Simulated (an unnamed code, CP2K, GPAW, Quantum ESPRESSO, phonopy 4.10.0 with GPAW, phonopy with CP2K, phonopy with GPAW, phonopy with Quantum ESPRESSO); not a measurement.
# BN (P6_3/mmc): frozen phonons in the unit cell, part 3 of 3

Is this structure of BN (P6_3/mmc) stable at the zone centre, and do the programs agree?

Quantum ESPRESSO 7.5; DFT LDA, scalar-relativistic, plane waves, JTH PAW pseudopotentials (first level; the others are named where they enter).

So far, highest optical zone-centre mode (no LO-TO term) (cm⁻¹): step 5 (force constants by phonopy, Quantum ESPRESSO LDA (own cell)) 1387; step 8 (from forces to phonons, GPAW LDA (own cell)) 1387; step 12 (force constants by phonopy, CP2K LDA DZVP-MOLOPT-SR-GTH (own cell)) 1392.

The database entry behind the starting cell differs from later determinations by our own check (about 0.3 % short, minor phase), so it need not match the best structure at ambient conditions.

### 15. Force constants by phonopy, GPAW LDA szp(dzp)

Level of this step: DFT LDA, scalar-relativistic, numerical atomic orbitals (szp(dzp)), GPAW PAW setups (phonopy 4.10.0 with GPAW).

File phonons.py:

```python
import numpy as np
import phonopy

ph = phonopy.load('phonopy_disp.yaml', produce_fc=False, is_nac=False)
f = np.load('forces.npy')
ph.forces = f - f.mean(axis=1, keepdims=True)
ph.produce_force_constants()
ph.symmetrize_force_constants()
ph.run_qpoints([[0, 0, 0]])
print('THz', np.round(ph.qpoints.frequencies[0], 3))
ph.set_irreps([0, 0, 0], degeneracy_tolerance=0.05)
ph.show_irreps()
```

Started as:

```
python phonons.py
```

The log of the run:

```text
THz [-5.765 -5.765 -3.289 -0.    -0.    -0.    18.364 20.927 43.583 43.583
 43.897 43.897]

-------------------------------
  Irreducible representations
-------------------------------
q-point: [0. 0. 0.]
Point group: 6/mmm
Point group at q-point: 6/mmm

Original rotation matrices:

     1         2         3         4         5         6
 --------  --------  --------  --------  --------  --------
  1  0  0  -1  0  0   1 -1  0  -1  1  0   0 -1  0   0  1  0
  0  1  0   0 -1  0   1  0  0  -1  0  0   1 -1  0  -1  1  0
  0  0  1   0  0 -1   0  0  1   0  0 -1   0  0  1   0  0 -1

     7         8         9        10        11        12
 --------  --------  --------  --------  --------  --------
[...]
13        14        15        16        17        18
 --------  --------  --------  --------  --------  --------
[...]
19        20        21        22        23        24
[...]
Transformation matrix:

 1.000  0.000  0.000
 0.000  1.000  0.000
 0.000  0.000  1.000

Rotation matrices after transformation matrix:

     E         i        C6        S3        C3        S6
[...]
C2        sgh       C3        S6        C6        S3
[...]
C2''       sgv       C2'       sgd      C2''       sgv
 --------  --------  --------  --------  --------  --------
[...]
C2'       sgd      C2''       sgv       C2'       sgd
 --------  --------  --------  --------  --------  --------
[...]
1  0  0  -1  0  0   1 -1  0  -1  1  0   0 -1  0   0  1  0
  0  0 -1   0  0  1   0  0 -1   0  0  1   0  0 -1   0  0  1

Character table:

  1 (  -5.765): E2g
    ( 2,   0.0) ( 2,   0.0) ( 1, 180.0) ( 1, 180.0) ( 1, 180.0) ( 1, 180.0)
    ( 2,   0.0) ( 2,   0.0) ( 1, 180.0) ( 1, 180.0) ( 1, 180.0) ( 1, 180.0)
    ( 0,   0.0) ( 0,   0.0) ( 0,   0.0) ( 0,   0.0) ( 0,   0.0) ( 0,   0.0)
[...]
3 (  -3.289): B1g
[...]
4 (  -0.000): Not found. Try adjusting tolerance value in IRREPS.
[...]
7 (  18.364): A2u
[...]
8 (  20.927): B1g
[...]
9 (  43.583): E2g
[...]
11 (  43.897): E1u
[...]
( 0,   0.0) ( 0,   0.0) ( 0,   0.0) ( 0,   0.0) ( 0,   0.0) ( 0,   0.0)
    ( 0,   0.0) ( 0,   0.0) ( 0,   0.0) ( 0,   0.0) ( 0,   0.0) ( 0,   0.0)
```

Worked out from the results:

- highest optical zone-centre mode (no LO-TO term): 1464 cm⁻¹
- lowest optical zone-centre mode: -192.3 cm⁻¹

No LO-TO term; unit eigenvectors of the mass-weighted matrix. The modes at Γ (shares of kinetic energy by element, %) (negative means imaginary):

| mode | frequency (cm⁻¹) | B % | N % |
| --- | --- | --- | --- |
| 1 | -192.3 | 43 | 57 |
| 2 | -192.3 | 43 | 57 |
| 3 | -109.7 | 42 | 58 |
| 4 | 0.0 | 44 | 56 |
| 5 | 0.0 | 44 | 56 |
| 6 | 0.0 | 44 | 56 |
| 7 | 612.6 | 56 | 44 |
| 8 | 698.0 | 58 | 42 |
| 9 | 1453.8 | 57 | 43 |
| 10 | 1453.8 | 57 | 43 |
| 11 | 1464.2 | 56 | 44 |
| 12 | 1464.2 | 56 | 44 |

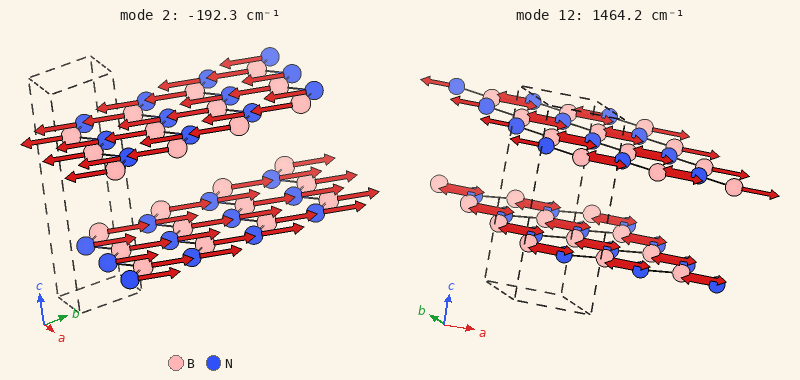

Displacement patterns of modes 2 and 12 at Γ; arrows are exaggerated. 3×4×1 cells are drawn.

The highest optical mode goes from 1387 cm⁻¹ in the first level to 1464 cm⁻¹ in the same cell. An imaginary mode of 192i cm⁻¹ appears.

### 16. Side by side: Quantum ESPRESSO LDA JTH PAW 50 (own cell) and GPAW LDA szp(dzp)

Modes are paired by rank here, not by symmetry.

Worked out from the results:

```
root-mean-square difference : 158.1 cm⁻¹
largest difference          : 244.6 cm⁻¹
```

Mode numbers are those of the first run; the acoustic modes at Γ are left out. Frequencies side by side, by row:

| q (reciprocal lattice) | mode | Quantum ESPRESSO LDA JTH PAW 50 (own cell) (cm⁻¹) | GPAW LDA szp(dzp) (cm⁻¹) |
| --- | --- | --- | --- |
| 0 0 0 | 4 | 52.33 | -192.3 |
| 0 0 0 | 5 | 52.33 | -192.3 |
| 0 0 0 | 6 | 121.2 | -109.7 |
| 0 0 0 | 7 | 748.6 | 612.6 |
| 0 0 0 | 8 | 810.5 | 698 |
| 0 0 0 | 9 | 1387 | 1454 |
| 0 0 0 | 10 | 1387 | 1454 |
| 0 0 0 | 11 | 1387 | 1464 |
| 0 0 0 | 12 | 1387 | 1464 |

The largest difference on the solved modes is 244.6 cm⁻¹, 18 % of the first level's highest frequency, between 52 and 192i cm⁻¹ as paired by rank.

### 17. The ladder

Results are set side by side.

Optical modes at the zone centre, no LO-TO term. Levels:

| level | volume (Å³/atom) | highest (cm⁻¹) | median (cm⁻¹) | lowest optical (cm⁻¹) | imaginary modes |
| --- | --- | --- | --- | --- | --- |
| Quantum ESPRESSO LDA JTH PAW 50 (own cell) | 8.617 | 1387 | 810.5 | 52.3 | 0 |
| GPAW LDA 650 (own cell) | 8.547 | 1387 | 807.7 | 55.8 | 0 |
| CP2K LDA DZVP-MOLOPT-SR-GTH 1200 (own cell) | 8.763 | 1392 | 807.9 | 53.1 | 0 |
| GPAW LDA szp(dzp) | 8.617 | 1464 | 698 | -192.3 | 3 |

The highest mode spans 1386.8 to 1464.2 cm⁻¹ over the rows.

### 18. What came out

```yaml
space_group_after_relaxation: P6_3/mmc
highest_and_lowest_optical_mode_quantum_espresso_lda_jth_paw_50_own_cell: 1387 and 52 cm⁻¹
highest_and_lowest_optical_mode_gpaw_lda_650_own_cell: 1387 and 56 cm⁻¹
highest_and_lowest_optical_mode_cp2k_lda_dzvp_molopt_sr_gth_1200_own_cell: 1392 and 53 cm⁻¹
highest_and_lowest_optical_mode_gpaw_lda_szp_dzp: 1464 and -192 cm⁻¹
highest_optical_zone_centre_mode_no_lo_to_term_first_level: 1387 cm⁻¹
```

With Quantum ESPRESSO LDA the optical modes of BN at the zone centre run from 52 to 1387 cm⁻¹, so it is stable at Γ. Without the LO-TO term the highest polar mode is the transverse one. In the first level's cell, GPAW LDA szp(dzp) misses Quantum ESPRESSO LDA JTH PAW 50 by 11 % of its highest frequency (root mean square). Each in its own relaxed cell, GPAW LDA 650 misses Quantum ESPRESSO LDA JTH PAW 50 by 0.24 %, and CP2K LDA DZVP-MOLOPT-SR-GTH 1200, the farthest, misses it by 0.36 % of its highest frequency (root mean square). Of the further levels GPAW LDA 650 (own cell) and CP2K LDA DZVP-MOLOPT-SR-GTH 1200 (own cell) stand closest, 0.47 % apart by the same measure. Imaginary modes count as negative numbers here; near zero a small change of the force constants moves a frequency far, so these shares overstate differences in soft modes and another measure could rank the levels otherwise. Where modes are paired by rank, a crossing of modes can hide larger changes than these shares show. Only GPAW LDA szp(dzp) has imaginary modes at the zone centre. No LO-TO term was added to the displaced-cell results, so polar modes near Γ lack their splitting. These are harmonic frequencies at zero temperature: anharmonic shifts and linewidths and thermal expansion are left out. The unnamed code's run uses PAW files made for PBE under another functional.

Wall times in the study that this comes from, which may hold more runs than are used here (LDA, BN, 4 atoms, k-mesh 9×9×4), on shared hosts:

| program | run | cutoff | basis | supercell | hardware | wall time |
| --- | --- | --- | --- | --- | --- | --- |
| unnamed code | SCF | 420 eV | – | – | 4 threads of Arm Neoverse V2 | 0.86 s |

[Host names and launcher messages were left out of these logs when they were recorded.]

[Logs are printed without paths, hosts, clocks, repeated set-up lines and the standing remarks that a program may print on its own settings, such as how far it seeks lower states.]

[Hosts, paths, dates, database ids (printed as entryN), source tags and the programs' standing remarks are cut or masked in the printed files.]
